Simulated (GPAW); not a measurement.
# Magnetic state of GdAl2 from several starts

Does GdAl2 prefer parallel or opposed moments, or none?

Program: GPAW 26.7.0. Level of theory: PBE with U = 6 eV on Gd f; plane waves with GPAW's PAW setups, scalar-relativistic. Results are calculated unless marked as measured.

## Step 1: The starting structure

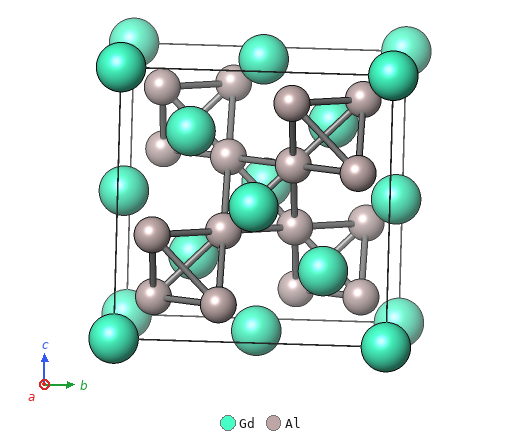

The starting structure, seen slightly off an axis (gadolinium teal, aluminium light grey). This picture shows the conventional cell, with its axes. Some periodic images of atoms are drawn too.

The cell comes from a database of computed structures and need not be the stable phase.

## Step 2: Order 1, typed as ferro ++

Parallel moments need no larger cell; this start tests for a ferromagnetic state only. A Hubbard U of customary size acts on the open shell; it was not fitted to this crystal.

Contents of order1.py:

```python
import json
import numpy as np
from ase import Atoms
from ase.parallel import paropen, parprint
from gpaw import GPAW

atoms = Atoms(['Gd', 'Gd', 'Al', 'Al', 'Al', 'Al'],
    cell=[[0.0, 3.94219391, 3.94219391],
         [3.94219391, 0.0, 3.94219391],
         [3.94219391, 3.94219391, 0.0]],
    scaled_positions=[[0.5, 0.5, 0.5],
         [0.75, 0.75, 0.75],
         [0.125, 0.125, 0.125],
         [0.625, 0.125, 0.125],
         [0.125, 0.625, 0.125],
         [0.125, 0.125, 0.625]],
    pbc=True,
    magmoms=[7.0, 7.0, 0.0, 0.0, 0.0, 0.0])
atoms.calc = GPAW(mode={'name': 'pw', 'ecut': 700},
    xc='PBE',
    kpts={'size': (8, 8, 8), 'gamma': True},
    occupations={'name': 'fermi-dirac', 'width': 0.05},
    convergence={'density': 1e-05, 'energy': 1e-05},
    maxiter=200,
    setups={'Gd': ':f,6.0'},
    symmetry={'tolerance': 1e-4},
    txt='order1.txt')
e = atoms.get_potential_energy(force_consistent=True)
res = {'free_energy': e, 'energy_sigma0': atoms.get_potential_energy(), 'fermi_energy': atoms.calc.get_fermi_level()}
res['moments'] = atoms.get_magnetic_moments().tolist()
res['total'] = atoms.get_magnetic_moment()
parprint('site moments (muB):', np.round(res['moments'], 3))
parprint(f"total moment: {res['total']:.3f} muB")
parprint(f'free energy: {e:.6f} eV')
atoms.calc.write('order1.gpw')
with paropen('results.json', 'w') as f:
    json.dump(res, f)
```

Command:

```
$ OMP_NUM_THREADS=1 mpirun -n 4 gpaw python order1.py > order1.log
```

The log of the run:

```text
site moments (muB): [ 7.067  7.067 -0.016 -0.016 -0.016 -0.016]
total moment: 14.940 muB
free energy: -45.409573 eV

--- order1.txt ---
Input parameters:
  mode=PW(ecut=700),
  convergence={'density': 1e-05, 'energy': 1e-05},
  kpts=MonkhorstPack(size=(8, 8, 8), gamma=True),
  maxiter=200,
  occupations=Occupations(name='fermi-dirac', width=0.05),
  setups={'Gd': ':f,6.0'},
  symmetry=Symmetry(tolerance=0.0001),
  xc=XC(name='PBE')

Diagonalizing LCAO Hamiltonian
Converting LCAO to pw mode

                      Gd

                Gd

        Al
            Al
             Al
       Al

Atoms  # Å, Bohr magnetons
|   | symbol |        x |        y |        z |    initial magnetic moments |
|---|--------|----------|----------|----------|-----------------------------|
| 0 |     Gd | 3.942194 | 3.942194 | 3.942194 | ( 0.0000,  0.0000,  7.0000) |
| 1 |     Gd | 5.913291 | 5.913291 | 5.913291 | ( 0.0000,  0.0000,  7.0000) |
| 2 |     Al | 0.985548 | 0.985548 | 0.985548 | ( 0.0000,  0.0000,  0.0000) |
| 3 |     Al | 0.985548 | 2.956645 | 2.956645 | ( 0.0000,  0.0000,  0.0000) |
| 4 |     Al | 2.956645 | 0.985548 | 2.956645 | ( 0.0000,  0.0000,  0.0000) |
| 5 |     Al | 2.956645 | 2.956645 | 0.985548 | ( 0.0000,  0.0000,  0.0000) |

Unit cell  # Å
| periodic |        x |        y |        z |  lengths |    angles |
|----------|----------|----------|----------|----------|-----------|
|      yes | 0.000000 | 3.942194 | 3.942194 | 5.575104 | 60.000000 |
|      yes | 3.942194 | 0.000000 | 3.942194 | 5.575104 | 60.000000 |
|      yes | 3.942194 | 3.942194 | 0.000000 | 5.575104 | 60.000000 |

Number of symmetries: 24

BZ-sampling:
  Number of BZ points: 512
  Number of IBZ points: 29

  Monkhorst-Pack size: [8, 8, 8]
  Monkhorst-Pack shift: [0.0625, 0.0625, 0.0625]

K-points  # in reciprocal-cell coordinates
|     |                                coordinates |     weight |
|-----|--------------------------------------------|------------|
|   0 | (  0.00000000,   0.00000000,   0.00000000) | 0.00195312 |
|   1 | (  0.12500000,   0.12500000,   0.00000000) | 0.01171875 |
|   2 | (  0.12500000,   0.12500000,   0.12500000) | 0.01562500 |
|   3 | (  0.25000000,   0.12500000,   0.12500000) | 0.02343750 |
|   4 | (  0.25000000,   0.25000000,   0.00000000) | 0.01171875 |
|   5 | (  0.25000000,   0.25000000,   0.12500000) | 0.04687500 |
|   6 | (  0.25000000,   0.25000000,   0.25000000) | 0.01562500 |
|   7 | (  0.37500000,   0.25000000,  -0.37500000) | 0.04687500 |
|   8 | (  0.37500000,   0.25000000,   0.12500000) | 0.04687500 |
|   9 | (  0.37500000,   0.25000000,   0.25000000) | 0.04687500 |
| ... |                                            |            |
|  28 | (  0.50000000,   0.50000000,   0.50000000) | 0.00781250 |

Plane wave coefficients: 5180
Cutoff: 700.0 eV

Spin-components: 2 (collinear spins)
Bands:           42
Projectors:      36
Spin-degeneracy: 1
Datatype:        complex128

Parallelization:
  kpt:    4
  domain: 1
  band:   1

Density:
  Valence electrons: 48.0
  Components: 2
  Grid points: [35 35 35]
  Charge: 0.0  # |e|

Potential:
  Grid points: [35 35 35]

species:
  Gd:
    name:    Gadolinium
    Z:       64.0
    valence: 18
    core:    46
    charge:  0.0  # [|e|]
    Hubbard: {U: 6.0,  # eV
              l: 3,
              scale: True}
    compensation charges:
      type: gauss
      rc: 0.35  # [Å]
      lmax: 2
    cutoffs:
      filter: 1.17  # [Å]
      core: 1.83  # [Å]
    projectors
    | kind |    occ | energy [eV] | rcut [Å] |
    |------|--------|-------------|----------|
    |   5s |  2.000 |     -49.740 |    1.164 |
    |   6s |  2.000 |      -4.126 |    1.164 |
    |   5p |  6.000 |     -27.264 |    1.164 |
    |   6p |  0.000 |      -1.333 |    1.164 |
    |   5d |  1.000 |      -2.532 |    1.164 |
    |   4f |  7.000 |      -8.689 |    1.164 |
    |    d |        |      24.679 |    1.164 |
    |    f |        |      18.522 |    1.164 |

    Using partial waves for Gd as LCAO basis

  Al:
    name:    Aluminium
    Z:       13.0
    valence: 3
    core:    10
    charge:  0.0  # [|e|]
    compensation charges:
      type: gauss
      rc: 0.34  # [Å]
      lmax: 2
    cutoffs:
      filter: 1.91  # [Å]
      core: 2.36  # [Å]
    projectors
    | kind |    occ | energy [eV] | rcut [Å] |
    |------|--------|-------------|----------|
    |   3s |  2.000 |      -7.753 |    1.085 |
    |   3p |  1.000 |      -2.712 |    1.085 |
    |    s |        |      19.459 |    1.085 |
    |    p |        |      24.499 |    1.085 |
    |    d |        |       0.000 |    1.085 |

    Using partial waves for Al as LCAO basis

Reference energy: -639816.840910  # eV

eigensolver:
  PPCG
  Converge bands: occupied
  niter=2

density mixing:
  MSR1-Mixer
  Pratt-step length: 0.05
  Maximum mixing coefficient: 0.75
  Old densities: 10
  SVD Regularization: 0.005
  Good broyden scale: 1.0
  Trust region scale: 1.0
  Backstep threshold: 4.0
  History deletion threshold: 6.0
  Fourier metric: weight=20.0, sigma=0.015

occupation numbers:
  Fermi-Dirac:
    width: 0.0500  # eV

poisson solver:
  ecut: 5600.0  # eV

xc functional:
  name: PBE with 2 nearest neighbor stencil

convergence criteria:
- Maximum integral of absolute [dens]ity change: 1e-05 electrons / valence electron
- Maximum [total energy] change in last 3 cyles: 1e-05 eV / valence electron
- Maximum integral of absolute [eigenst]ate change: 4e-08 eV^2 / valence electron
maximum number of iterations: 200

SCF iterations
|iter     |      energy | eigst |  dens |  magmom |
|---------|-------------|-------|-------|---------|
|iter:   1|       0s |  -60.463563 | +1.08 |       | +14.0089|
|iter:   2|       9s |  -50.897020 | -0.31 | -0.54 | +13.8707|
|iter:   3|      18s |  -48.281553 | -1.08 | -0.97 | +13.9585|
|iter:   4|      26s |  -45.422167 | -0.57 | -1.04 | +14.2084|
|iter:   5|      34s |  -46.031945 | -0.73 | -1.21 | +14.4718|
|iter:   6|      42s |  -45.972661 | -1.71 | -1.19 | +14.6676|
|iter:   7|      51s |  -45.798039 | -2.52 | -1.38 | +14.7224|
|iter:   8|      59s |  -45.774590 | -4.21 | -1.46 | +14.7438|
|iter:   9|      67s |  -45.437160 | -1.83 | -1.51 | +14.7483|
|iter:  10|      75s |  -45.414169 | -3.00 | -1.82 | +14.8173|
|iter:  11|      83s |  -45.411299 | -3.79 | -2.11 | +14.8377|
|iter:  12|      91s |  -45.398975 | -2.92 | -2.19 | +14.8809|
|iter:  13|      99s |  -45.400333 | -4.05 | -2.55 | +14.9350|
|iter:  14|     107s |  -45.400346 | -5.29 | -3.26 | +14.9404|
|iter:  15|     115s |  -45.400353c| -5.57 | -3.63 | +14.9422|
|iter:  16|     123s |  -45.400354c| -6.55 | -4.24 | +14.9416|
|iter:  17|     132s |  -45.400353c| -7.39 | -4.49 | +14.9406|
|iter:  18|     136s |  -45.400353c| -7.79c| -4.88 | +14.9403|
|iter:  19|     140s |  -45.400353c| -8.23c| -5.29c| +14.9401|

Converged in 19 steps
Energy contributions relative to reference atoms: (reference = -639816.840910)

Energy contributions:
  Kinetic:          95.768249
  Coulomb:         -78.525343
  Zero:             -1.032307
  External:          0.000000
  Xc:              -61.601732
  Entropy:          -0.018440
  Spinorbit:         0.000000
  ----------------------------
  Free energy:     -45.409573
  Extrapolated:    -45.400353

dipole moment: (-15.249124, -15.249124, -15.249124)  # |e|*Ang

Total magnetic moment: (0.000000, 0.000000, 14.940130)

Local magnetic moments
|        x |        y |         z |
|----------|----------|-----------|
| 0.000000 | 0.000000 |  7.066753 |  # Gd   0
| 0.000000 | 0.000000 |  7.066754 |  # Gd   1
| 0.000000 | 0.000000 | -0.015686 |  # Al   2
| 0.000000 | 0.000000 | -0.015686 |  # Al   3
| 0.000000 | 0.000000 | -0.015686 |  # Al   4
| 0.000000 | 0.000000 | -0.015686 |  # Al   5

Fermi level: 8.512
Eigenvalues  # (at kpt = [0.000, 0.000, 0.000])
| band index |      eig [eV] | occ [0-1] |      eig [eV] | occ [0-1] |
|------------|---------------|-----------|---------------|-----------|
|          0 |       -36.616 |     1.000 |       -33.393 |     1.000 |
|        ... |               |           |               |           |
|         17 |         1.015 |     1.000 |         6.515 |     1.000 |
|         18 |         1.015 |     1.000 |         9.431 |     0.000 |
|         19 |         1.030 |     1.000 |        11.507 |     0.000 |
|         20 |         1.030 |     1.000 |        11.507 |     0.000 |
|         21 |         1.030 |     1.000 |        11.507 |     0.000 |
|         22 |         1.030 |     1.000 |        12.000 |     0.000 |
|         23 |         4.826 |     1.000 |        12.000 |     0.000 |
|         24 |         5.664 |     1.000 |        12.000 |     0.000 |
|         25 |         5.664 |     1.000 |        12.253 |     0.000 |
|         26 |         5.664 |     1.000 |        12.309 |     0.000 |
|         27 |         6.060 |     1.000 |        12.309 |     0.000 |
|         28 |         6.060 |     1.000 |        12.309 |     0.000 |
|         29 |         6.060 |     1.000 |        12.385 |     0.000 |
|         30 |         6.129 |     1.000 |        12.385 |     0.000 |
|         31 |         6.129 |     1.000 |        12.385 |     0.000 |
|         32 |         8.928 |     0.000 |        12.408 |     0.000 |
|        ... |               |           |               |           |
|         41 |        14.696 |     0.000 |        15.784 |     0.000 |

No gap
No difference between direct/indirect transitions
```

Elapsed: 2.7 min, on 4 MPI ranks of Intel Xeon 6975P-C (Granite Rapids), shared host; peak memory 1.4 GiB.

Spin moment in the augmentation sphere by atom:

```tsv
atom	spin moment in the augmentation sphere (μB)
Gd1	7.07
Gd2	7.07
Al3	-0.02
Al4	-0.02
Al5	-0.02
Al6	-0.02
```

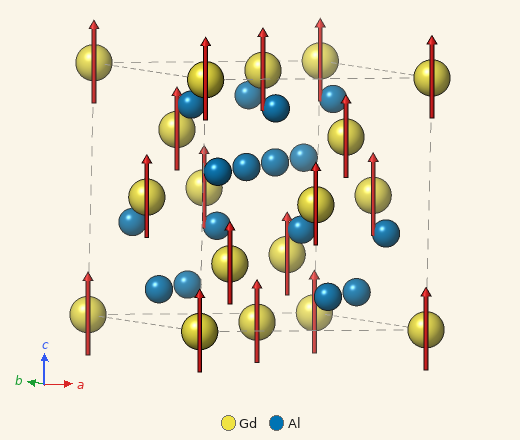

Spin moment in the augmentation sphere as arrows, the longest 7.07 μB. Up and down stand for the sign. Arrows give size and sign along the axis of quantisation, drawn up and down the page. Some periodic images of atoms are drawn too.

Read from the output:

- magnetization: 14.94 μB
- final state: ferromagnetic

After 19 cycles the largest moment stands at 7.07 μB.

## Step 3: Run 2 (antiferro +-)

Another pattern of signs weighs the neighbour shells otherwise.

order2.py is the script of step 2 with these lines changed:

```diff
@@ -17,3 +17,3 @@
     pbc=True,
-    magmoms=[7.0, 7.0, 0.0, 0.0, 0.0, 0.0])
+    magmoms=[7.0, -7.0, 0.0, 0.0, 0.0, 0.0])
 atoms.calc = GPAW(mode={'name': 'pw', 'ecut': 700},
@@ -26,3 +26,3 @@
     symmetry={'tolerance': 1e-4},
-    txt='order1.txt')
+    txt='order2.txt')
 e = atoms.get_potential_energy(force_consistent=True)
@@ -34,3 +34,3 @@
 parprint(f'free energy: {e:.6f} eV')
-atoms.calc.write('order1.gpw')
+atoms.calc.write('order2.gpw')
 with paropen('results.json', 'w') as f:
```

Command:

```
$ OMP_NUM_THREADS=1 mpirun -n 4 gpaw python order2.py > order2.log
```

The log of the run:

```text
site moments (muB): [ 7.018 -7.018  0.     0.     0.     0.   ]
total moment: -0.000 muB
free energy: -45.333232 eV

--- order2.txt ---
Input parameters:
  mode=PW(ecut=700),
  convergence={'density': 1e-05, 'energy': 1e-05},
  kpts=MonkhorstPack(size=(8, 8, 8), gamma=True),
  maxiter=200,
  occupations=Occupations(name='fermi-dirac', width=0.05),
  setups={'Gd': ':f,6.0'},
  symmetry=Symmetry(tolerance=0.0001),
  xc=XC(name='PBE')

Diagonalizing LCAO Hamiltonian
Converting LCAO to pw mode

                      Gd

                Gd

        Al
            Al
             Al
       Al

Atoms  # Å, Bohr magnetons
|   | symbol |        x |        y |        z |    initial magnetic moments |
|---|--------|----------|----------|----------|-----------------------------|
| 0 |     Gd | 3.942194 | 3.942194 | 3.942194 | ( 0.0000,  0.0000,  7.0000) |
| 1 |     Gd | 5.913291 | 5.913291 | 5.913291 | ( 0.0000,  0.0000, -7.0000) |
| 2 |     Al | 0.985548 | 0.985548 | 0.985548 | ( 0.0000,  0.0000,  0.0000) |
| 3 |     Al | 0.985548 | 2.956645 | 2.956645 | ( 0.0000,  0.0000,  0.0000) |
| 4 |     Al | 2.956645 | 0.985548 | 2.956645 | ( 0.0000,  0.0000,  0.0000) |
| 5 |     Al | 2.956645 | 2.956645 | 0.985548 | ( 0.0000,  0.0000,  0.0000) |

Unit cell  # Å
| periodic |        x |        y |        z |  lengths |    angles |
|----------|----------|----------|----------|----------|-----------|
|      yes | 0.000000 | 3.942194 | 3.942194 | 5.575104 | 60.000000 |
|      yes | 3.942194 | 0.000000 | 3.942194 | 5.575104 | 60.000000 |
|      yes | 3.942194 | 3.942194 | 0.000000 | 5.575104 | 60.000000 |

Number of symmetries: 24

BZ-sampling:
  Number of BZ points: 512
  Number of IBZ points: 29

  Monkhorst-Pack size: [8, 8, 8]
  Monkhorst-Pack shift: [0.0625, 0.0625, 0.0625]

Plane wave coefficients: 5180
Cutoff: 700.0 eV

Spin-components: 2 (collinear spins)
Bands:           33
Projectors:      36
Spin-degeneracy: 1
Datatype:        complex128

Parallelization:
  kpt:    4
  domain: 1
  band:   1

Density:
  Valence electrons: 48.0
  Components: 2
  Grid points: [35 35 35]
  Charge: 0.0  # |e|

Potential:
  Grid points: [35 35 35]

[... setups left out ...]
Reference energy: -639816.840910  # eV

eigensolver:
  PPCG
  Converge bands: occupied
  niter=2

density mixing:
  MSR1-Mixer
  Pratt-step length: 0.05
  Maximum mixing coefficient: 0.75
  Old densities: 10
  SVD Regularization: 0.005
  Good broyden scale: 1.0
  Trust region scale: 1.0
  Backstep threshold: 4.0
  History deletion threshold: 6.0
  Fourier metric: weight=20.0, sigma=0.015

occupation numbers:
  Fermi-Dirac:
    width: 0.0500  # eV

poisson solver:
  ecut: 5600.0  # eV

xc functional:
  name: PBE with 2 nearest neighbor stencil

convergence criteria:
- Maximum integral of absolute [dens]ity change: 1e-05 electrons / valence electron
- Maximum [total energy] change in last 3 cyles: 1e-05 eV / valence electron
- Maximum integral of absolute [eigenst]ate change: 4e-08 eV^2 / valence electron
maximum number of iterations: 200

SCF iterations
|iter     |      energy | eigst |  dens |  magmom |
|---------|-------------|-------|-------|---------|
|iter:   1|       0s |  -60.683177 | +1.39 |       |  -0.0000|
|iter:   2|       7s |  -50.358656 | -0.12 | -0.51 |  +0.0000|
|iter:   3|      14s |  -48.120872 | -0.94 | -0.98 |  +0.0000|
|iter:   4|      20s |  -45.295498 | -0.40 | -1.04 |  -0.0000|
|iter:   5|      27s |  -46.074881 | -0.64 | -1.23 |  -0.0000|
|iter:   6|      34s |  -45.852989 | -0.99 | -1.20 |  +0.0000|
|iter:   7|      41s |  -45.746867 | -1.80 | -1.39 |  +0.0000|
|iter:   8|      47s |  -45.725472 | -3.33 | -1.45 |  +0.0000|
|iter:   9|      52s |  -45.356902 | -1.60 | -1.50 |  +0.0000|
|iter:  10|      59s |  -45.329713 | -2.56 | -1.82 |  +0.0000|
|iter:  11|      65s |  -45.325258 | -3.12 | -2.10 |  +0.0000|
|iter:  12|      72s |  -45.311029 | -2.67 | -2.18 |  +0.0000|
|iter:  13|      79s |  -45.312351 | -3.37 | -2.58 |  +0.0000|
|iter:  14|      86s |  -45.312357 | -4.67 | -3.31 |  -0.0000|
|iter:  15|      92s |  -45.312359c| -5.33 | -3.73 |  +0.0000|
|iter:  16|      99s |  -45.312359c| -6.46 | -4.22 |  -0.0000|
|iter:  17|     105s |  -45.312359c| -7.13 | -4.65 |  +0.0000|
|iter:  18|     109s |  -45.312359c| -8.12c| -5.26c|  -0.0000|

Converged in 18 steps
Energy contributions relative to reference atoms: (reference = -639816.840910)

Energy contributions:
  Kinetic:          96.576382
  Coulomb:         -79.345149
  Zero:             -1.049675
  External:          0.000000
  Xc:              -61.473046
  Entropy:          -0.041745
  Spinorbit:         0.000000
  ----------------------------
  Free energy:     -45.333232
  Extrapolated:    -45.312359

dipole moment: (-15.247212, -15.247212, -15.247212)  # |e|*Ang

Total magnetic moment: (0.000000, 0.000000, -0.000003)

Local magnetic moments
|        x |        y |         z |
|----------|----------|-----------|
| 0.000000 | 0.000000 |  7.018245 |  # Gd   0
| 0.000000 | 0.000000 | -7.018248 |  # Gd   1
| 0.000000 | 0.000000 |  0.000000 |  # Al   2
| 0.000000 | 0.000000 |  0.000000 |  # Al   3
| 0.000000 | 0.000000 |  0.000000 |  # Al   4
| 0.000000 | 0.000000 |  0.000000 |  # Al   5

Fermi level: 8.445
Eigenvalues  # (at kpt = [0.000, 0.000, 0.000])
| band index |      eig [eV] | occ [0-1] |      eig [eV] | occ [0-1] |
|------------|---------------|-----------|---------------|-----------|
|          0 |       -36.588 |     1.000 |       -36.588 |     1.000 |
|        ... |               |           |               |           |
|         17 |         5.740 |     1.000 |         5.740 |     1.000 |
|         18 |         5.740 |     1.000 |         5.740 |     1.000 |
|         19 |         5.740 |     1.000 |         5.740 |     1.000 |
|         20 |         6.189 |     1.000 |         6.189 |     1.000 |
|         21 |         6.189 |     1.000 |         6.189 |     1.000 |
|         22 |         6.189 |     1.000 |         6.189 |     1.000 |
|         23 |         6.311 |     1.000 |         6.311 |     1.000 |
|         24 |         6.311 |     1.000 |         6.311 |     1.000 |
|         25 |         9.150 |     0.000 |         9.150 |     0.000 |
|         26 |        11.161 |     0.000 |        11.161 |     0.000 |
|         27 |        11.161 |     0.000 |        11.161 |     0.000 |
|         28 |        11.161 |     0.000 |        11.161 |     0.000 |
|         29 |        12.144 |     0.000 |        12.144 |     0.000 |
|         30 |        12.290 |     0.000 |        12.290 |     0.000 |
|         31 |        12.459 |     0.000 |        12.459 |     0.000 |
|         32 |        13.029 |     0.000 |        13.029 |     0.000 |

No gap
No difference between direct/indirect transitions
```

Wall time 2.1 min (4 MPI ranks); peak memory 1.4 GiB; 8.5 min of CPU time.

Spin moment in the augmentation sphere by atom:

```tsv
atom	spin moment in the augmentation sphere (μB)
Gd1	7.02
Gd2	-7.02
Al3	0.00
Al4	0.00
Al5	0.00
Al6	0.00
```

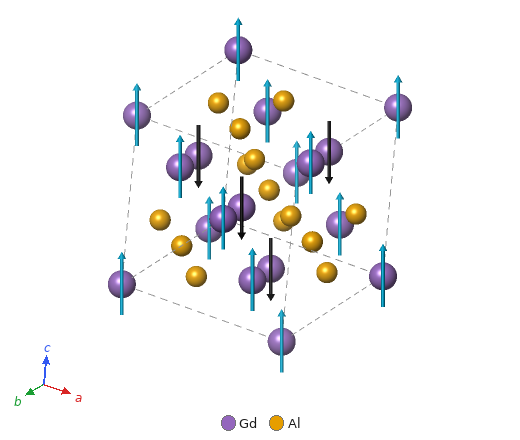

Spin moment in the augmentation sphere as arrows, the longest 7.02 μB. Up and down stand for the sign. Arrows give size and sign along the axis of quantisation, drawn up and down the page. The two directions have two colours. Some periodic images of atoms are drawn too.

Read from the output:

```
magnetization : 0 μB
final state   : antiferromagnetic
```

It lies 38.2 meV a seeded atom over the first start, and its largest moment is 7.02 μB against 7.07 μB.

(Continued in part 2 of 2.)

[Logs and program files are shortened in this print: banners, set-up blocks, solver, clock and traceback lines can be left out without a mark of their own.]

[Logs are printed without paths, hosts, clocks, repeated set-up lines and the standing remarks that a program may print on its own settings, such as how far it seeks lower states.]

[Hosts, paths, dates, database ids (printed as entryN), source tags and the programs' standing remarks are cut or masked in the printed files.]

[Where a cell is said to come from a database of computed structures, the database is the Materials Project.]
